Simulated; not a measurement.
# CH₆BNSSi: one molecule under many settings, part 2 of 2

Gaussian basis; the settings change from run to run. Earlier steps stand in the parts before.

## 6. wB97M-V/def2-mTZVPP

Options: a grid of angular degree 47.

The input, in.yaml:

```yaml
crystal:
  periodic: [false, false, false]
  atoms:
    - {symbol: C, position_ang: [-1.890683, 0.076490, 0.814639]}
    - {symbol: Si, position_ang: [-0.047252, 0.364629, 0.823038]}
    - {symbol: S, position_ang: [1.204177, -1.404067, 0.822123]}
    - {symbol: B, position_ang: [1.189318, -0.211495, -0.540096]}
    - {symbol: N, position_ang: [1.852111, -0.125841, -1.751087]}
    - {symbol: H, position_ang: [-2.235815, -0.254801, 1.796811]}
    - {symbol: H, position_ang: [-2.416301, 1.002849, 0.566304]}
    - {symbol: H, position_ang: [-2.155656, -0.682112, 0.076630]}
    - {symbol: H, position_ang: [0.332844, 1.353298, 1.865893]}
    - {symbol: H, position_ang: [1.712061, 0.635272, -2.391375]}
    - {symbol: H, position_ang: [2.520596, -0.811223, -2.062079]}
basis:
  gaussian: {orbitals: def2-mTZVPP, final_grid: {core_spheres: 20, valence_spheres: 16, degree: 47}}
hamiltonian: {xc: {name: wB97M-V}}
output: {forces: true}
```

On the command line:

```
> dft run in.yaml --threads 4 --pin off --events-out ev --progress --plain --max-ram 10444MiB
```

Log, shortened:

```text
Functional definition: wB97M-V
  name "wB97M-V"
  cite "Mardirossian & Head-Gordon, J. Chem. Phys. 144, 214110 (2016) doi:10.1063/1.4952647"
  cite "Becke, J. Chem. Phys. 107, 8554 (1997) doi:10.1063/1.475007"
  cite "Vydrov & Van Voorhis, J. Chem. Phys. 133, 244103 (2010) doi:10.1063/1.3521275"
  # Of w^i u^j: cxij and so on, Table III.
[...]
  gx(w, u) = 1 - cx + cx01*u + cx10*w
  gss(w, u) = css00 + css04*u^4 + css10*w + css20*w^2 + css43*w^4*u^3
  gos(w, u) = cos00 + cos10*w + (cos20 + cos21*u)*w^2 + (cos60 + cos61*u)*w^6
[...]
      + integral(e_c_pw_mod_opposite_spin*gos(b97_w_opposite, b97_u_opposite)) + vv10(b, c)
1344 factors; integrals over basis functions are off by at most 1.1e-3 eV
364 factors; integrals over basis functions are off by at most 6.7e-6 eV
[...]
Atom 1 at    -0.047252     0.364629     0.823038 Å, force    -0.023122     0.289543     0.142391 eV/Å
Atom 2 at     1.204177    -1.404067     0.822123 Å, force     0.114161    -0.267498     0.117388 eV/Å
Atom 3 at     1.189318    -0.211495    -0.540096 Å, force    -0.071321     0.091757    -0.006980 eV/Å
Atom 4 at     1.852111    -0.125841    -1.751087 Å, force     0.049447     0.004039    -0.086331 eV/Å
Atom 5 at    -2.235815    -0.254801     1.796811 Å, force     0.001274     0.004935    -0.033524 eV/Å
Atom 6 at    -2.416301     1.002849     0.566304 Å, force    -0.000919    -0.030699     0.003442 eV/Å
Atom 7 at    -2.155656    -0.682112     0.076630 Å, force    -0.005168     0.012865     0.016037 eV/Å
Atom 8 at     0.332844     1.353298     1.865893 Å, force    -0.039815    -0.107278    -0.111401 eV/Å
Atom 9 at     1.712061     0.635272    -2.391375 Å, force     0.000235     0.028987    -0.034078 eV/Å
Atom 10 at     2.520596    -0.811223    -2.062079 Å, force     0.027890    -0.026863    -0.014358 eV/Å
Dipole moment:    -0.100985     0.266368    -0.431374 e Å
```

Run time: 6.5 s. Hardware: 4 threads, shared host.

Largest force 0.323 eV/Å, dipole 2.48 D.

## 7. r2SCAN0/cc-pVTZ-DK

Set apart from the defaults: density fitting with cc-pVTZ-jkfit, D3(BJ) with three-body dispersion.

in.yaml, as its differences from that of step 6:

```diff
@@ -15,4 +15,3 @@
 basis:
-  gaussian: {orbitals: def2-mTZVPP, final_grid: {core_spheres: 20, valence_spheres: 16, degree: 47}}
-hamiltonian: {xc: {name: wB97M-V}}
-output: {forces: true}
+  gaussian: {orbitals: cc-pVTZ-DK, fitting: {mean_field: cc-pVTZ-jkfit}}
+hamiltonian: {xc: {name: r2SCAN0}, dispersion: d3bjatm}
```

Launched as before.

Log, shortened:

```text
Functional definition: r2SCAN0
  name "r2SCAN0"
  cite "Bursch, Neugebauer, Ehlert & Grimme, J. Chem. Phys. 156, 134105 (2022) doi:10.1063/5.0086040"
  cite "Furness, Kaplan, Ning, Perdew & Sun, J. Phys. Chem. Lett. 11, 8208 (2020) doi:10.1021/acs.jpclett.0c02405"
  cite "Furness, Kaplan, Ning, Perdew & Sun, J. Phys. Chem. Lett. 11, 9248 (2020) doi:10.1021/acs.jpclett.0c03077"
  parent r2scan
[...]
659 factors; integrals over basis functions are off by at most 7.2e-1 eV
[...]
mean field -22061.83260437 eV, -810.7573941633 hartree, gradient 5.5e-5 eV, S^2 0.000000; 0 other end points of the search recorded, 0 dependent functions left out
reference -22061.83261452 eV, -810.7573945365 hartree; 27, 27 occupied and 215, 215 virtual orbitals, 659 factors
Total energy: -22061.92187106 eV, -810.7606746538 hartree
Relativity: scalar
```

Run time: 4.4 s. Hardware: 4 threads, shared host.

## 8. RPBE/aug-cc-pVTZ

Options: high accuracy.

in.yaml, as its differences from that of step 7:

```diff
@@ -15,3 +15,4 @@
 basis:
-  gaussian: {orbitals: cc-pVTZ-DK, fitting: {mean_field: cc-pVTZ-jkfit}}
-hamiltonian: {xc: {name: r2SCAN0}, dispersion: d3bjatm}
+  gaussian: {orbitals: aug-cc-pVTZ}
+hamiltonian: {xc: {name: RPBE}}
+accuracy: high
```

The command is unchanged.

Log:

```text
Functional definition: RPBE
  name "RPBE"
  cite "Hammer, Hansen & Nørskov, Phys. Rev. B 59, 7413 (1999) doi:10.1103/PhysRevB.59.7413"
  cite "Perdew, Burke & Ernzerhof, Phys. Rev. Lett. 77, 3865 (1996) doi:10.1103/PhysRevLett.77.3865"
  parameter kappa = 0.804
  parameter beta = 0.06672455060314922
  exchange = rpbe_x(kappa = kappa, mu = beta*pi^2/3)
  correlation = pbe_c(beta = beta)
5601 factors; integrals over basis functions are off by at most 4.0e-9 eV
mean field evaluation 1: about -21995.6207 eV, gradient 9.8e1 eV
mean field evaluation 2: about -21891.0185 eV, gradient 1.8e2 eV
mean field evaluation 4: about -22015.8051 eV, gradient 2.0e1 eV
mean field evaluation 8: about -22016.8736 eV, gradient 2.9e-1 eV
mean field evaluation 16: about -22016.8696 eV, gradient 3.2e-4 eV
mean field -22016.86959927 eV, -809.1050342030 hartree, gradient 4.2e-8 eV, S^2 0.000000; 0 other end points of the search recorded, 0 dependent functions left out
reference -22016.86960699 eV, -809.1050344868 hartree; 27, 27 occupied and 349, 349 virtual orbitals, 5601 factors
Total energy: -22016.86960699 eV, -809.1050344868 hartree
```

It took 45 s on 4 threads, shared host; peak memory 4.5 GiB.

## 9. B3LYP/aug-cc-pVDZ

This run has a point charge of 2.00 e beside it, D4 dispersion, relativity set to scalar.

in.yaml, as its differences from that of step 8:

```diff
@@ -15,4 +15,4 @@
 basis:
-  gaussian: {orbitals: aug-cc-pVTZ}
-hamiltonian: {xc: {name: RPBE}}
-accuracy: high
+  gaussian: {orbitals: aug-cc-pVDZ, point_charges: [{charge: 2.00, position_ang: [6.431, -0.127, 0.170]}]}
+hamiltonian: {xc: {name: B3LYP}, dispersion: d4, pseudopotentials: {relativity: scalar}}
+output: {forces: true}
```

Launched as before.

Log, shortened:

```text
Functional definition: B3LYP
  name "B3LYP"
  cite "Stephens, Devlin, Chabalowski & Frisch, J. Phys. Chem. 98, 11623 (1994) doi:10.1021/j100096a001"
  cite "Becke, Phys. Rev. A 38, 3098 (1988) doi:10.1103/PhysRevA.38.3098"
  cite "Lee, Yang & Parr, Phys. Rev. B 37, 785 (1988) doi:10.1103/PhysRevB.37.785"
  cite "Vosko, Wilk & Nusair, Can. J. Phys. 58, 1200 (1980) doi:10.1139/p80-159"
[...]
1759 factors; integrals over basis functions are off by at most 9.3e-4 eV
[...]
mean field -22060.56217130 eV, -810.7107066091 hartree, gradient 8.6e-6 eV, S^2 0.000000; 4 other end points of the search recorded, 0 dependent functions left out
[...]
reference -22060.56259285 eV, -810.7107221009 hartree; 27, 27 occupied and 150, 150 virtual orbitals, 1759 factors
Total energy: -22060.98929668 eV, -810.7264031774 hartree
Relativity: scalar
[...]
Atom 1 at    -0.047252     0.364629     0.823038 Å, force    -1.503234     1.319048     0.406665 eV/Å
Atom 2 at     1.204177    -1.404067     0.822123 Å, force     0.787929    -0.677931     0.024959 eV/Å
Atom 3 at     1.189318    -0.211495    -0.540096 Å, force     1.209674    -0.843368    -0.049158 eV/Å
Atom 4 at     1.852111    -0.125841    -1.751087 Å, force     0.167723     0.611763     0.385809 eV/Å
Atom 5 at    -2.235815    -0.254801     1.796811 Å, force    -0.028355    -0.039806     0.218039 eV/Å
Atom 6 at    -2.416301     1.002849     0.566304 Å, force    -0.092392     0.200428     0.001128 eV/Å
Atom 7 at    -2.155656    -0.682112     0.076630 Å, force    -0.114432    -0.157098    -0.120454 eV/Å
Atom 8 at     0.332844     1.353298     1.865893 Å, force     0.311282    -0.061587     0.012664 eV/Å
Atom 9 at     1.712061     0.635272    -2.391375 Å, force    -0.014997     0.238851    -0.269700 eV/Å
Atom 10 at     2.520596    -0.811223    -2.062079 Å, force    -0.098789    -0.508794    -0.349932 eV/Å
Dipole moment:    -1.998486     0.210098    -0.248317 e Å
```

Run time: 9 s. Hardware: 4 threads, shared host; peak memory 0.59 GiB.

Largest force 2.041 eV/Å, dipole 9.73 D.

## 10. wB97/def2-SVP

in.yaml, as its differences from that of step 9:

```diff
@@ -15,4 +15,4 @@
 basis:
-  gaussian: {orbitals: aug-cc-pVDZ, point_charges: [{charge: 2.00, position_ang: [6.431, -0.127, 0.170]}]}
-hamiltonian: {xc: {name: B3LYP}, dispersion: d4, pseudopotentials: {relativity: scalar}}
+  gaussian: {orbitals: def2-SVP}
+hamiltonian: {xc: {name: wB97}}
 output: {forces: true}
```

The command is unchanged.

Log, shortened:

```text
Functional definition: wB97
  name "wB97"
  cite "Chai & Head-Gordon, J. Chem. Phys. 128, 084106 (2008) doi:10.1063/1.2834918"
  cite "Becke, J. Chem. Phys. 107, 8554 (1997) doi:10.1063/1.475007"
[...]
  # The coefficients of nought are those of the uniform gas.
[...]
      + integral(e_c_pw_opposite_spin*poly(b97_u_opposite, 1, cos1, cos2, cos3, cos4))
1233 factors; their error is unknown
420 factors; integrals over basis functions are off by at most 1.8e-5 eV
[...]
mean field -22006.99273015 eV, -808.7420659577 hartree, gradient 4.2e-5 eV, S^2 0.000000; 0 other end points of the search recorded, 0 dependent functions left out
[...]
reference -22006.99272018 eV, -808.7420655910 hartree; 27, 27 occupied and 81, 81 virtual orbitals, 1233 factors
Total energy: -22006.99272018 eV, -808.7420655910 hartree
Atom 0 at    -1.890683     0.076490     0.814639 Å, force     0.244097     0.054502    -0.007373 eV/Å
Atom 1 at    -0.047252     0.364629     0.823038 Å, force     0.072707    -0.065308     0.079280 eV/Å
Atom 2 at     1.204177    -1.404067     0.822123 Å, force    -0.031795     0.010790     0.021663 eV/Å
Atom 3 at     1.189318    -0.211495    -0.540096 Å, force    -0.141843    -0.015400     0.228707 eV/Å
Atom 4 at     1.852111    -0.125841    -1.751087 Å, force     0.051756    -0.018335    -0.059260 eV/Å
Atom 5 at    -2.235815    -0.254801     1.796811 Å, force    -0.114044    -0.102965     0.297772 eV/Å
Atom 6 at    -2.416301     1.002849     0.566304 Å, force    -0.173047     0.272629    -0.077837 eV/Å
Atom 7 at    -2.155656    -0.682112     0.076630 Å, force    -0.101335    -0.249061    -0.230411 eV/Å
Atom 8 at     0.332844     1.353298     1.865893 Å, force     0.029431     0.073614     0.058193 eV/Å
Atom 9 at     1.712061     0.635272    -2.391375 Å, force    -0.054053     0.280454    -0.233224 eV/Å
Atom 10 at     2.520596    -0.811223    -2.062079 Å, force     0.218126    -0.240919    -0.077510 eV/Å
Dipole moment:    -0.085474     0.292589    -0.490302 e Å
```

Wall time 2.9 s (4 threads, shared host).

Largest force 0.369 eV/Å, dipole 2.77 D.

## 11. The runs in one table

| level | charge | multiplicity | geometry | functions | energy (eV) | time |
| --- | --- | --- | --- | --- | --- | --- |
| BLYP/def2-TZVPP | 0 | 1 | shaken | 261 | -22015.132 | 2.7 s |
| BLYP/STO-3G | 0 | 1 | relaxed | 39 | -21759.302 | 1.2 s |
| wB97X/6-31G | 0 | 1 | relaxed | 65 | -22011.410 | 2.6 s |
| B97M-V/def2-TZVPD | 1 | 2 | relaxed | 254 | -22005.011 | 37 s |
| wB97M-V/def2-mTZVPP | 0 | 1 | relaxed | 146 | -22014.996 | 6.5 s |
| r2SCAN0/cc-pVTZ-DK | 0 | 1 | relaxed | 242 | -22061.922 | 4.4 s |
| RPBE/aug-cc-pVTZ | 0 | 1 | relaxed | 376 | -22016.870 | 45 s |
| B3LYP/aug-cc-pVDZ | 0 | 1 | relaxed, point charge | 177 | -22060.989 | 9 s |
| wB97/def2-SVP | 0 | 1 | relaxed | 108 | -22006.993 | 2.9 s |

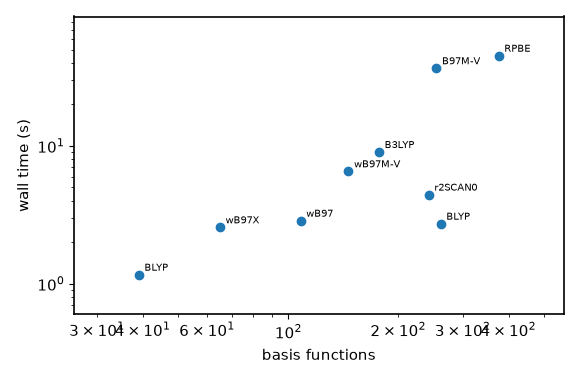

Wall time against the number of basis functions (shared host).

## 12. Summary of results

This closing draws on all 2 parts.

```
                                         quantity                   value
                                             runs                       9
                                         quickest      BLYP/STO-3G, 1.2 s
                                          slowest  RPBE/aug-cc-pVTZ, 45 s
spread of total energies, same state and geometry                302.6 eV
                  dipole, same state and geometry          1.88 to 3.49 D
```

**Reading.** RPBE/aug-cc-pVTZ took 39 times as long as BLYP/STO-3G. The jobs differ in tasks and options as well as level. Total energies at one charge and spin differ by 303 eV between levels, so only differences within one level mean anything. Some of these runs are scalar-relativistic and others not, which shifts the totals of all-electron atoms past neon by eV; core potentials, where a basis has them, take the core out of the total altogether. At the PBE0-D4/def2-TZVP geometry and in the same state, runs without warnings or point charges leave forces up to 2.31 eV/Å (BLYP/STO-3G), against 5.5 eV/Å where the atoms were moved. At that geometry and state the dipole changes by 86 % between the lowest and highest value.
